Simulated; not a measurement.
## SnSb (R-3m): phonon-mediated transition temperature

Aim: the phonon-mediated transition temperature of SnSb (R-3m) at ambient pressure, over a range of μ*. The cell shown first is the database's, unrelaxed.

Calculated with an electronic-structure code; DFT PBEsol, scalar-relativistic, plane waves, PAW; PAW set soft_1, in the first sound run; inputs show where later runs differ.

The database entry behind the starting cell is an old determination (1935), so it need not match the best structure at ambient conditions.

In doubt: the program doubts the meshes or the phonons of the coupling sums, which bears on λ, Tc and transport values.

### Step 1. Set-up

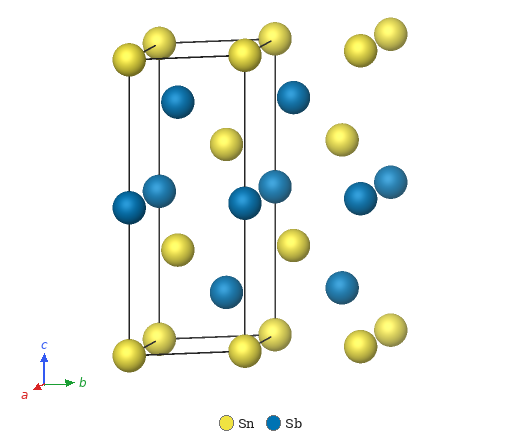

The starting structure, seen slightly off an axis (tin yellow, antimony blue). 1×2×1 cells are drawn. This picture shows the conventional cell, with its axes. Some periodic images of atoms are drawn too.

Structure file:

```cif
data_structure
_symmetry_space_group_name_H-M 'R-3m:H'
_symmetry_Int_Tables_number 166
_cell_length_a 4.3068
_cell_length_b 4.3068
_cell_length_c 10.7212
_cell_angle_alpha 90.000
_cell_angle_beta 90.000
_cell_angle_gamma 120.000
_cell_volume 172.22
loop_
_atom_site_label
_atom_site_type_symbol
_atom_site_symmetry_multiplicity
_atom_site_Wyckoff_symbol
_atom_site_fract_x
_atom_site_fract_y
_atom_site_fract_z
_atom_site_occupancy
Sn1 Sn 3 a 0.00000 0.00000 0.00000 1
Sb1 Sb 3 b 0.33333 0.66667 0.16667 1
```

### Step 2. Coupling and resistivity: the database cell, unrelaxed

The run that gives the couplings also evaluates McMillan's and Allen and Dynes's formulas and, where asked, the Eliashberg equations, over a range of μ*.

input.yaml

```yaml
crystal:
  lattice:
    - [2.1534146819, 1.2432745463, 3.5737473948]
    - [-2.1534146819, 1.2432745463, 3.5737473948]
    - [0.0, -2.4865490925, 3.5737473948]
  atoms:
    - { symbol: Sn, position: [0.0, 0.0, 0.0] }
    - { symbol: Sb, position: [0.5, 0.5, 0.5] }
kpoints:
  mp_grid: { grid: [15, 15, 15] }
hamiltonian:
  xc: pbesol
  pseudopotentials: { kind: paw, paw: { folder: soft_1 }, xc_functional: pbe }
scf:
  occupations: { method: methfessel_paxton, width: 0.2 }
output:
  eigenvalues: true
phonons:
  method: dfpt
  qmesh: [3, 3, 3]
  temperatures: { t_max: 1000, t_step: 50 }
  qpath:
    path:
      - [[0.0, 0.0, 0.0], [0.5, 0.5, 0.5]]
      - [[0.5, 0.0, 0.0], [0.0, 0.0, 0.0]]
    npoints: 6
  electrical_resistivity:
    mesh: [24, 24, 24]
    temperatures: [20.0, 50.0, 80.0, 100.0, 150.0, 200.0, 273.0, 300.0, 400.0, 500.0, 600.0, 800.0]
  superconductivity: { mesh: [24, 24, 24], eliashberg_equations: false }
```

On the command line:

```
dft run input.yaml --threads 16 --pin off --max-ram 92160MiB --backend cuda --events-out ev --progress --plain --runs-dir out --max-vram 78GiB
```

Numbers of over 12 decimals in the logs are rounded to 6 here.

The log of the run:

```text
Engine: dft, aarch64-unknown-linux-gnu
Pseudopotentials: kind: paw
Pseudopotential: Sn, paw, valence charge 14, recommended cutoff 420 eV (normal), soft_1/Sn.paw
Pseudopotential: Sb, paw, valence charge 15, recommended cutoff 420 eV (normal), soft_1/Sb.paw
Functional definition: PBEsol
  exchange = pbesol_x
  correlation = pbesol_c
[...]
Crystal: 2 atoms, lattice volume = 57.408 Å³
Basis set: ecut = 420 eV, 1115 PW (Γ), exchange–correlation on 60×60×60 points (8 copies of the dense FFT grid, shifted against one another)
Bands: 19, of which v1, the nominal top of the filled ones, is band 15 counted from 1 (14 counted from 0)
Symmetry: 12 space group operations
k-points: 344 of 3375
Non-local potential: Sn, projectors of the file, l = 0: 2, l = 1: 2, l = 2: 2, l = 3: 1
Non-local potential: Sb, projectors of the file, l = 0: 2, l = 1: 2, l = 2: 2, l = 3: 1
PAW form: soft (Blöchl's): semilocal exchange-correlation on the pseudo side does not see the compensation charge
PAW frozen core: Sn, regenerated for the run's functional, and the local potential with it (the file was generated under x = pbe(κ = 0.804, μ = 0.219515), c = pbe(β = 0.066725))
PAW frozen core: Sb, regenerated for the run's functional, and the local potential with it (the file was generated under x = pbe(κ = 0.804, μ = 0.219515), c = pbe(β = 0.066725))
PAW one-centre angular grid: Sn, 590 points (default); XC on 64 Gauss nodes
PAW one-centre angular grid: Sb, 590 points (default); XC on 64 Gauss nodes
Initial density: superposition of atomic densities (chi_scale 0.1, normalization cell, long waves kept (reshape's long-wave potential 0.00 eV rms))
Initial wavefunctions: pseudopotential atomic-orbital guess
[...]
Functional: x = pbesol(κ = 0.804, μ = 0.123457), c = pbesol(β = 0.046)
SCF iter   1: F=—  HF=-12358.068729 eV  |F-HF|=—  |Δ(HF+E_count)|=         —  Δρ=1.32e-2  dr2=8.20e-2  ethr=3.10e-3  ⟨swp⟩=5.8  Hψ=33430  notcnv=0
preconditioner: auto → Kerker (q_TF=auto, 2.435 Å⁻¹)  [metal: Δε(μ)=0.005 eV  Ē_g=17.445 eV  σ=0.200 eV  W_gap=0.02  n_scr=14 (ndim 8)  ℏωp=21.4 eV  f_vac=0.000  D(μ)=0.87/eV (n_scr^D=0)]
SCF iter   2: F=—  HF=-12358.059852 eV  |F-HF|=—  |Δ(HF+E_count)|=   8.88e-3  S|Δr|=    0.00e0  Δρ=8.55e-3  dr2=3.38e-2  ethr=2.83e-4  ⟨swp⟩=1.0  Hψ=9290  notcnv=0
[...]
SCF iter  10: F=-12358.059381 eV  HF=-12358.059381 eV  |F-HF|=5.46e-12  |Δ(HF+E_count)|=  2.15e-10  S|Δr|=    0.00e0  Δρ=1.05e-7  dr2=4.39e-12  ethr=1.00e-12  ⟨swp⟩=6.1  Hψ=30301  notcnv=0
SCF 1 converged in 10 iterations: F = -12358.059381 eV  dr2 = 4.39e-12
  greatest PAW one-centre occupation: 0.996 electrons in one spin orbital (limit 2), on the Sb atom at site 1 (counted from 0), in its partial waves of l = 2
phonons: the bands overlap, so this run is a metal and interpolates without the dipole-dipole term. If the crystal is really an insulator or semiconductor, its LO-TO splitting is missing
[...]
NSCF: frozen V_eff on 344 k-points, pencils in batches of 32, up to order 76
[...]
NSCF: frozen V_eff on 344 k-points
[...]
DFPT response loops at q = (0, 0, 0) (fractional): preconditioner auto → Kerker (q_TF=auto, 2.435 Å⁻¹) (partly filled bands, converged f_vac=0.000); β = 1.00, the filter's whole step (`scf.mixing.beta` (0.50) is not read by the response loops under this deck's `scf.mixing.preconditioner`; to damp them name `kerker` or `kerker_dos`, under which they read `scf.mixing.beta`, and type it under 1.00, their step now; both keys bind the ground state too); Anderson in place of MSR1; while a model of the screening serves, it and β = 1 on shorter waves in the place of filter and β
[...]
NSCF: frozen V_eff on 344 k-points
[...]
DFPT response loops at q = (0, 0, 0.333333) (fractional): mixed as the last ones told, above
[...]
DFPT response loops at q = (0, 0.333333, 0.333333) (fractional): mixed as the last ones told, above
[...]
DFPT response loops at q = (0, 0.333333, -0.333333) (fractional): mixed as the last ones told, above
[...]
DFPT response loops at q = (0.333333, 0.333333, 0.333333) (fractional): mixed as the last ones told, above
[...]
SCF 2 converged in 10 iterations: F = -12358.059381 eV  dr2 = 4.41e-12
[...]
SCF converged after 10 iterations
[...]
Hall coefficient in a weak field at 50 K (a third of the trace): -1.116e-10 m³/C (as a tensor it moves by 9.9 % between the two finest meshes); by each state's relaxation time: -1.045e-10 m³/C; by a constant relaxation time: -1.339e-10 m³/C
  mean free path at 80 K (of a tensor a third of its trace): 43.3 nm by what each carries, 39.4 by the Fermi surface alone
  Hall coefficient in a weak field at 80 K (a third of the trace): -1.142e-10 m³/C (as a tensor it moves by 9.1 % between the two finest meshes); by each state's relaxation time: -1.065e-10 m³/C; by a constant relaxation time: -1.337e-10 m³/C
  mean free path at 100 K (of a tensor a third of its trace): 31.2 nm by what each carries, 28.9 by the Fermi surface alone
  Hall coefficient in a weak field at 100 K (a third of the trace): -1.144e-10 m³/C (as a tensor it moves by 8.8 % between the two finest meshes); by each state's relaxation time: -1.067e-10 m³/C; by a constant relaxation time: -1.336e-10 m³/C
  mean free path at 150 K (of a tensor a third of its trace): 18.9 nm by what each carries, 17.7 by the Fermi surface alone
  Hall coefficient in a weak field at 150 K (a third of the trace): -1.148e-10 m³/C (as a tensor it moves by 8.2 % between the two finest meshes); by each state's relaxation time: -1.070e-10 m³/C; by a constant relaxation time: -1.332e-10 m³/C
  mean free path at 200 K (of a tensor a third of its trace): 13.7 nm by what each carries, 12.9 by the Fermi surface alone
  Hall coefficient in a weak field at 200 K (a third of the trace): -1.150e-10 m³/C (as a tensor it moves by 7.9 % between the two finest meshes); by each state's relaxation time: -1.072e-10 m³/C; by a constant relaxation time: -1.329e-10 m³/C
  mean free path at 273 K (of a tensor a third of its trace): 9.88 nm by what each carries, 9.27 by the Fermi surface alone
  Hall coefficient in a weak field at 273 K (a third of the trace): -1.153e-10 m³/C (as a tensor it moves by 7.5 % between the two finest meshes); by each state's relaxation time: -1.076e-10 m³/C; by a constant relaxation time: -1.323e-10 m³/C
  mean free path at 300 K (of a tensor a third of its trace): 8.96 nm by what each carries, 8.41 by the Fermi surface alone
  Hall coefficient in a weak field at 300 K (a third of the trace): -1.154e-10 m³/C (as a tensor it moves by 7.4 % between the two finest meshes); by each state's relaxation time: -1.077e-10 m³/C; by a constant relaxation time: -1.321e-10 m³/C
  mean free path at 400 K (of a tensor a third of its trace): 6.68 nm by what each carries, 6.28 by the Fermi surface alone
  Hall coefficient in a weak field at 400 K (a third of the trace): -1.158e-10 m³/C (as a tensor it moves by 7.2 % between the two finest meshes); by each state's relaxation time: -1.083e-10 m³/C; by a constant relaxation time: -1.312e-10 m³/C
  mean free path at 500 K (of a tensor a third of its trace): 5.33 nm by what each carries, 5.01 by the Fermi surface alone
  Hall coefficient in a weak field at 500 K (a third of the trace): -1.162e-10 m³/C (as a tensor it moves by 7.2 % between the two finest meshes); by each state's relaxation time: -1.088e-10 m³/C; by a constant relaxation time: -1.301e-10 m³/C
  mean free path at 600 K (of a tensor a third of its trace): 4.44 nm by what each carries, 4.18 by the Fermi surface alone
  Hall coefficient in a weak field at 600 K (a third of the trace): -1.166e-10 m³/C (as a tensor it moves by 7.3 % between the two finest meshes); by each state's relaxation time: -1.094e-10 m³/C; by a constant relaxation time: -1.288e-10 m³/C
  mean free path at 800 K (of a tensor a third of its trace): 3.33 nm by what each carries, 3.14 by the Fermi surface alone
  Hall coefficient in a weak field at 800 K (a third of the trace): -1.171e-10 m³/C (as a tensor it moves by 7.6 % between the two finest meshes); by each state's relaxation time: -1.102e-10 m³/C; by a constant relaxation time: -1.262e-10 m³/C
  the resistivity times a path that all electrons share, by the Fermi surface of the deck's mesh alone (a third of the trace): 9.043e-16 Ω·m²
  not converged in the mesh (λ; λ_tr; the resistivity at 20 K by 17.21 %; the resistivity at 50 K by 19.51 %; the resistivity at 80 K by 19.62 %; the resistivity at 100 K by 19.57 %; the resistivity at 150 K by 19.31 %; the resistivity at 200 K by 18.98 %; the resistivity at 273 K by 18.46 %; the resistivity at 300 K by 18.27 %; the resistivity at 400 K by 17.56 %; the resistivity at 500 K by 16.98 %; the resistivity [...]
  vibrations of 27 cells: unjudged by the run; compare a larger repeat
  the changes of the potential over all sites missed a rigid shift's by 0.00 % (the site terms' by 0.00 %)
  at the force constants' own smearing the fine mesh and the k-points of their solves give squared frequencies that differ by 4.2 % of the larger at the most, at (0, 0.3333, 0.3333)
--- Superconductivity: potentials and phonons of a 3×3×3 supercell ---
  pairing by harmonic phonons, in the closed forms alone; spin fluctuations are left out, and so is spin–orbit coupling
           mesh         λ    ħω_log (meV)  μ* declared at (meV)
       24×24×24    0.6739           9.746               10.916
       12×12×12    0.7503           9.711               10.885
          6×6×6    0.7164           9.788               10.952
  λ by the species' shares of the modes' patterns: Sn 0.3316, Sb 0.3423
  transition temperature on the deck's mesh (K), isotropic and anisotropic, restricted to the Fermi surface (FSR) and over the full bandwidth (FBW), and the last with the density of states resolved in a narrower window:
        μ*   McMillan   Allen–Dynes      iso. FSR      iso. FBW    aniso. FSR    aniso. FBW  narrow window
      0.08      4.220         4.375             -             -             -             -              -
      0.10      3.576         3.696             -             -             -             -              -
      0.12      2.975         3.066             -             -             -             -              -
      0.13      2.691         2.771             -             -             -             -              -
      0.14      2.421         2.489             -             -             -             -              -
      0.16      1.919         1.969             -             -             -             -              -
      0.20      1.090         1.114             -             -             -             -              -
  not judged without the Eliashberg equations: between neighbouring meshes, the two finest first, λ moves by 11.34 % and 4.53 %
  vibrations of 27 cells: unjudged by the run; compare a larger repeat
  the changes of the potential over all sites missed a rigid shift's by 0.00 % (the site terms' by 0.00 %)
  at the force constants' own smearing the fine mesh and the k-points of their solves give squared frequencies that differ by 4.2 % of the larger at the most, at (0, 0.3333, 0.3333)
```

Wall time 3.9 min (1 × NVIDIA GB200 with 16 threads of Arm Neoverse V2, shared host); peak memory 7.9 GiB; 51 min of CPU time.

Numbers from this step:

```
volume per atom                                         : 28.70 Å³/atom
metallic on mesh                                        : yes
gap on the k-mesh                                       : 0 eV
zero point energy                                       : 0.03155 eV/cell
share of imaginary modes                                : 0.0043
highest frequency on the path or at a solved wavevector : 126.4 cm⁻¹
resistivity at 300 K                                    : 10.75 μΩ cm, mean of the axes
coupling constant λ                                     : 0.6739
density of states at the Fermi level                    : 0.4695 states/eV a spin and cell
log mean phonon energy ħω_log                           : 9.746 meV
transport coupling constant λ_tr                        : 0.7142, 0.7142, 0.7115 (xx, yy, zz)
Drude plasma energy                                     : 8.799, 8.799, 8.855 eV (xx, yy, zz)
resistivity times mean free path                        : 9.08, 9.08, 8.97 × 10⁻¹⁶ Ω m² (xx, yy, zz)
second-moment phonon energy ħω₂                         : 10.92 meV
coupling λ by branch                                    : 0.083, 0.0903, 0.115, 0.161, 0.128, 0.0968 (branches by rank of frequency)
```

Transition temperatures:

| μ* | McMillan Tc (K) | Allen–Dynes Tc (K) |
| --- | --- | --- |
| 0.08 | 4.22 | 4.38 |
| 0.1 | 3.58 | 3.7 |
| 0.12 | 2.97 | 3.07 |
| 0.13 | 2.69 | 2.77 |
| 0.14 | 2.42 | 2.49 |
| 0.16 | 1.92 | 1.97 |
| 0.2 | 1.09 | 1.11 |

### Step 3. Coupling and resistivity: PseudoDojo files

Another set of potentials is tried, at its own relaxed cell, which can differ from that of the runs before.

This step: DFT PBEsol, scalar-relativistic, plane waves, PseudoDojo norm-conserving pseudopotentials.

input.yaml, the sections that differ from step 2:

```yaml
crystal:
  lattice:
    - [2.151352749, 1.2420840887, 3.5140939853]
    - [-2.151352749, 1.2420840887, 3.5140939853]
    - [0.0, -2.4841681775, 3.5140939853]
  atoms:
    - { symbol: Sn, position: [0.0, 0.0, 0.0] }
    - { symbol: Sb, position: [0.5, 0.5, 0.5] }
hamiltonian:
  xc: pbesol
  pseudopotentials: { kind: nc, accuracy: standard }
# kpoints, scf, output, phonons: as in step 2
```

The log of the run:

```text
[...]
Crystal: 2 atoms, lattice volume = 56.341 Å³
Basis set: ecut = 1088.45545 eV, 4627 PW (Γ), exchange–correlation on 96×96×96 points (8 copies of the dense FFT grid, shifted against one another)
Bands: 19, of which v1, the nominal top of the filled ones, is band 15 counted from 1 (14 counted from 0)
Symmetry: 12 space group operations
k-points: 344 of 3375
[...]
SCF iter   1: F=—  HF=-4610.265018 eV  |F-HF|=—  |Δ(HF+E_count)|=         —  Δρ=1.40e-2  dr2=9.26e-2  ethr=3.10e-3  ⟨swp⟩=5.2  Hψ=29847  notcnv=0
[...]
SCF iter   2: F=—  HF=-4610.253725 eV  |F-HF|=—  |Δ(HF+E_count)|=   1.13e-2  S|Δr|=    0.00e0  Δρ=8.89e-3  dr2=3.69e-2  ethr=3.19e-4  ⟨swp⟩=1.1  Hψ=9331  notcnv=0
[...]
SCF iter   9: F=-4610.250993 eV  HF=-4610.250993 eV  |F-HF|=3.64e-12  |Δ(HF+E_count)|=  4.95e-10  S|Δr|=    0.00e0  Δρ=1.93e-7  dr2=8.45e-12  ethr=1.00e-12  ⟨swp⟩=7.0  Hψ=50310  notcnv=0
SCF 1 converged in 9 iterations: F = -4610.250993 eV  dr2 = 8.45e-12
[...]
NSCF: frozen V_eff on 344 k-points, pencils in batches of 32, up to order 76
[...]
NSCF: frozen V_eff on 344 k-points
[...]
SCF iter   1: F=—  HF=-4610.265018 eV  |F-HF|=—  |Δ(HF+E_count)|=         —  Δρ=1.40e-2  dr2=9.26e-2  ethr=3.10e-3  ⟨swp⟩=5.2  Hψ=29847  notcnv=0
[...]
SCF iter   3: F=—  HF=-4610.250366 eV  |F-HF|=—  |Δ(HF+E_count)|=   3.36e-3  S|Δr|=    0.00e0  Δρ=1.60e-3  dr2=9.02e-4  ethr=1.27e-4  ⟨swp⟩=3.0  Hψ=11426  notcnv=0
[...]
SCF 2 converged in 9 iterations: F = -4610.250993 eV  dr2 = 8.40e-12
[...]
SCF converged after 9 iterations
[...]
vibrations of 27 cells: unjudged by the run; compare a larger repeat
[...]
--- Superconductivity: potentials and phonons of a 3×3×3 supercell ---
[...]
mesh         λ    ħω_log (meV)  μ* declared at (meV)
       24×24×24    0.6172          10.179               11.534
       12×12×12    0.6950          10.116               11.484
          6×6×6    0.6773          10.211               11.555
  λ by the species' shares of the modes' patterns: Sn 0.3052, Sb 0.3120
[...]
0.08      3.559         3.675             -             -             -             -              -
      0.10      2.939         3.026             -             -             -             -              -
      0.12      2.370         2.434             -             -             -             -              -
      0.13      2.106         2.161             -             -             -             -              -
      0.14      1.858         1.904             -             -             -             -              -
      0.16      1.408         1.441             -             -             -             -              -
      0.20      0.707         0.721             -             -             -             -              -
[...]
vibrations of 27 cells: unjudged by the run; compare a larger repeat
[...]
```

Elapsed: 4.1 min, on 1 × NVIDIA GB200 with 16 threads; peak memory 10 GiB; 48 min of CPU time.

Numbers from this step:

* volume per atom: 28.17 Å³/atom
* zero point energy: 0.03300 eV/cell
* share of imaginary modes: 0.0035
* highest frequency on the path or at a solved wavevector: 130.3 cm⁻¹
* resistivity at 300 K: 9.379 μΩ cm, mean of the axes
* coupling constant λ: 0.6172
* density of states at the Fermi level: 0.4632 states/eV a spin and cell
* log mean phonon energy ħω_log: 10.18 meV
* transport coupling constant λ_tr: 0.6467, 0.6467, 0.6469 (xx, yy, zz)
* Drude plasma energy: 8.889, 8.889, 8.895 eV (xx, yy, zz)
* resistivity times mean free path: 9.019, 9.019, 9 × 10⁻¹⁶ Ω m² (xx, yy, zz)
* second-moment phonon energy ħω₂: 11.53 meV
* coupling λ by branch: 0.0787, 0.0875, 0.0928, 0.146, 0.122, 0.0902 (branches by rank of frequency)

Transition temperatures:

| μ* | McMillan Tc (K) | Allen–Dynes Tc (K) |
| --- | --- | --- |
| 0.08 | 3.56 | 3.68 |
| 0.1 | 2.94 | 3.03 |
| 0.12 | 2.37 | 2.43 |
| 0.13 | 2.11 | 2.16 |
| 0.14 | 1.86 | 1.9 |
| 0.16 | 1.41 | 1.44 |
| 0.2 | 0.707 | 0.721 |

(Part 1 of 2 ends here.)

[Logs are printed without paths, hosts, clocks, repeated set-up lines and the standing remarks that a program may print on its own settings, such as how far it seeks lower states.]

[Hosts, paths, dates, database ids (printed as entryN), source tags and the programs' standing remarks are cut or masked in the printed files.]
